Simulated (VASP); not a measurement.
# A vacancy on the Zr site in a supercell of ZrB2, part 6 of 6

How easily does a vacancy on the Zr site form in ZrB2? The host is relaxed first, then a supercell is run with and without the defect. The start is a cell from a database of measured crystal structures.

VASP 6.6.1, plane waves and PAW; the level of theory is named at each step.

So far. Step 5 (Reference B): The run ended after 7 ionic steps, 0.023 eV below its first step, once forces and stress met EDIFFG = -0.02. Step 5 (Reference B): Energy at zero smearing: -84.39736 eV.

## (6) The defect cell (continued)

Level of this step: PBEsol; plane waves and PAW (Zr_sv, B) (VASP).

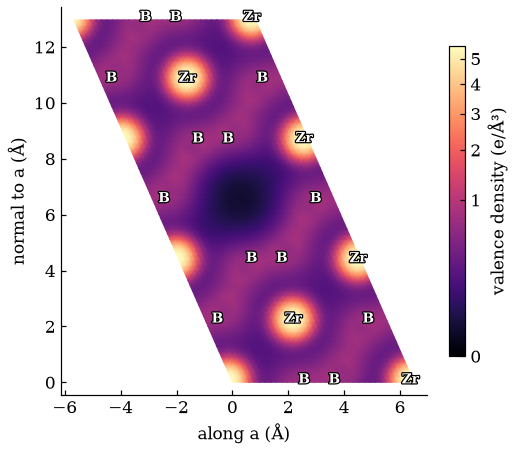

Valence density in the ac plane at fractional y = 0.000, through the centre, with atoms of Zr and B within 0.45 Å of it. It is the smooth field of the valence electrons, not physical close to the nuclei. The colour scale is stretched toward low values.

The run ended after 7 ionic steps, 0.056 eV below its first step, once the forces on the free atoms met EDIFFG = -0.03.

The 12 first neighbours (B) lie 2.53 Å from the site in the perfect crystal and 2.53 Å on average after the relaxation (-0.1 %).

## (7) Putting the energies together

This step: point defect, PBEsol; plane waves and PAW (VASP 6.6.1).

This step runs nothing: it gathers the runs above.

This step gave:

```
formation energy of the neutral defect : 6.271 eV
host formation enthalpy                : -1.082 eV/atom
```

Formation energy:

```csv
formation energy (eV),largest move (Å)
6.271,0.02755
```

E_f is E(defect cell) less E(perfect cell), corrected for the atoms exchanged with their references.

References, in eV an atom: Zr -9.083 (crystal P6_3/mmc) and B -7.033 (crystal R-3m). They were run at the supercell's cutoff and functional, without U, and count both elements from their own phases.

## (8) Defect, other settings

This step: PBEsol; plane waves and PAW (Zr_sv, B) (VASP 6.6.1).

The run is repeated with some settings moved, to see what they change.

File INCAR:

```
SYSTEM = Zr11B24
PREC = Normal
ENCUT = 700
EDIFF = 1E-05
NELM = 120
ISMEAR = 1
SIGMA = 0.2
LREAL = Auto
ALGO = Fast
GGA = PS
NBANDS = 126
LASPH = .TRUE.
LORBIT = 11
LWAVE = .FALSE.
LCHARG = .FALSE.
KPAR = 4
ISYM = 0
IMIX = 1
AMIX = 0.1
```

File POSCAR:

```
Zr11B24
1.0
   -4.7377235520      2.7353259681      3.5055545539
    4.7377235520     -2.7353259681      3.5055545539
    4.7377235520      8.2059779043    -10.5166636617
Zr B
11 24
Direct
    0.5000000000      0.5000000000      0.0000000000
    0.4962427087      0.0005979264      0.1656135484
    0.0005979264      0.4962427087      0.1656135484
    0.9981989705      0.9981989705      0.3321326436
    0.4956392794      0.4956392794      0.3304261829
    0.5000000000      0.0000000000      0.5000000000
    0.0000000000      0.5000000000      0.5000000000
    0.0018010295      0.0018010295      0.6678673564
    0.5043607206      0.5043607206      0.6695738171
    0.5037572913      0.9994020736      0.8343864516
    0.9994020736      0.5037572913      0.8343864516
    0.4148840615      0.5812052215      0.1646639524
    0.9127866256      0.0791077856      0.1646639524
    0.9161816135      0.5831017033      0.3322911733
    0.4137718266      0.0806919164      0.3322911733
    0.4167060265      0.5832939735      0.5000000000
    0.9167060265      0.0832939735      0.5000000000
    0.9193080836      0.5862281734      0.6677088267
    0.4168982967      0.0838183865      0.6677088267
    0.4187947785      0.5851159385      0.8353360476
    0.9208922144      0.0872133744      0.8353360476
    0.9152134595      0.5822959483      0.0000000000
    0.4177040517      0.0847865405      0.0000000000
    0.5812052215      0.4148840615      0.1646639524
    0.0791077856      0.9127866256      0.1646639524
    0.0806919164      0.4137718266      0.3322911733
    0.5831017033      0.9161816135      0.3322911733
    0.5832939735      0.4167060265      0.5000000000
    0.0832939735      0.9167060265      0.5000000000
    0.0838183865      0.4168982967      0.6677088267
    0.5862281734      0.9193080836      0.6677088267
    0.5851159385      0.4187947785      0.8353360476
    0.0872133744      0.9208922144      0.8353360476
    0.0847865405      0.4177040517      0.0000000000
    0.5822959483      0.9152134595      0.0000000000
```

File KPOINTS:

```
Automatic mesh
0
Monkhorst-Pack
5 5 5
0 0 0
```

Potentials, in the order of the species: Zr_sv and B (PBE family, release 64).

Started as:

```sh
$ mpirun -np 4 vasp_std
```

What it wrote:

```text
[... set-up lines as in an earlier step ...]
 entering main loop
       N       E                     dE             d eps       ncg     rms          rms(c)
DAV:   1     0.207078326647E+04    0.20708E+04   -0.12256E+05 16164   0.202E+03
DAV:   2    -0.111651198796E+03   -0.21824E+04   -0.21041E+04 17806   0.510E+02
DAV:   3    -0.313757940569E+03   -0.20211E+03   -0.19867E+03 22664   0.130E+02
DAV:   4    -0.330558897927E+03   -0.16801E+02   -0.16766E+02 25400   0.292E+01
DAV:   5    -0.331718300282E+03   -0.11594E+01   -0.11592E+01 22128   0.605E+00    0.737E+01
RMM:   6    -0.320478941931E+03    0.11239E+02   -0.50293E+00 20507   0.498E+00    0.639E+01
RMM:   7    -0.313116303152E+03    0.73626E+01   -0.75494E+00 22065   0.490E+00    0.546E+01
RMM:   8    -0.308614774691E+03    0.45015E+01   -0.48248E+00 24163   0.384E+00    0.468E+01
RMM:   9    -0.305872315451E+03    0.27425E+01   -0.27218E+00 25108   0.288E+00    0.401E+01
 hard stop encountered!  aborting job ...
 -----------------------------------------------------------------------------
|                                                                             |
|           W    W    AA    RRRRR   N    N  II  N    N   GGGG   !!!           |
|           W    W   A  A   R    R  NN   N  II  NN   N  G    G  !!!           |
|           W    W  A    A  R    R  N N  N  II  N N  N  G       !!!           |
|           W WW W  AAAAAA  RRRRR   N  N N  II  N  N N  G  GGG   !            |
|           WW  WW  A    A  R   R   N   NN  II  N   NN  G    G                |
|           W    W  A    A  R    R  N    N  II  N    N   GGGG   !!!           |
|                                                                             |
|     The electronic self-consistency was not achieved in the given           |
|     number of steps (NELM). The forces and other quantities evaluated       |
|     might not be reliable so examine the results carefully. If you find     |
|     spurious results, we suggest increasing NELM, if you were close to      |
|     convergence or switching to a different ALGO or adjusting the           |
|     density mixing parameters otherwise.                                    |
|                                                                             |
 -----------------------------------------------------------------------------

 soft stop encountered!  aborting job ...
```

It took 16 min on 4 MPI ranks of Intel Xeon Platinum 8375C at 2.90GHz (Ice Lake), shared host.

The run was stopped at its time limit, and its numbers are not used.

## (9) Results

```yaml
formation_energy_at_charge_0: 6.271 eV
host_formation_enthalpy: -1.08 eV/atom
```

What this shows: A vacancy on the Zr site costs 6.27 eV, with every exchanged atom at the energy of its element. The 12 first neighbours (B) lie 2.53 Å from the site in the perfect crystal and 2.53 Å on average after the relaxation (-0.1 %). With metallic smearing the value can move by tenths of an eV with the k mesh. The supercell of 36 atoms is small, so interactions between images remain.

[Lines on the potential files, build, host, timing and source positions are cut from VASP's logs without a mark.]

[Logs are printed without paths, hosts, clocks, repeated set-up lines and the standing remarks that a program may print on its own settings, such as how far it seeks lower states.]

[Hosts, paths, dates, database ids (printed as entryN), source tags and the programs' standing remarks are cut or masked in the printed files.]

[Runs that stopped without an error message from VASP are left out.]

[In band tables of VASP the shares of atoms and orbitals are scaled to a sum of 1 inside the atoms' spheres.]
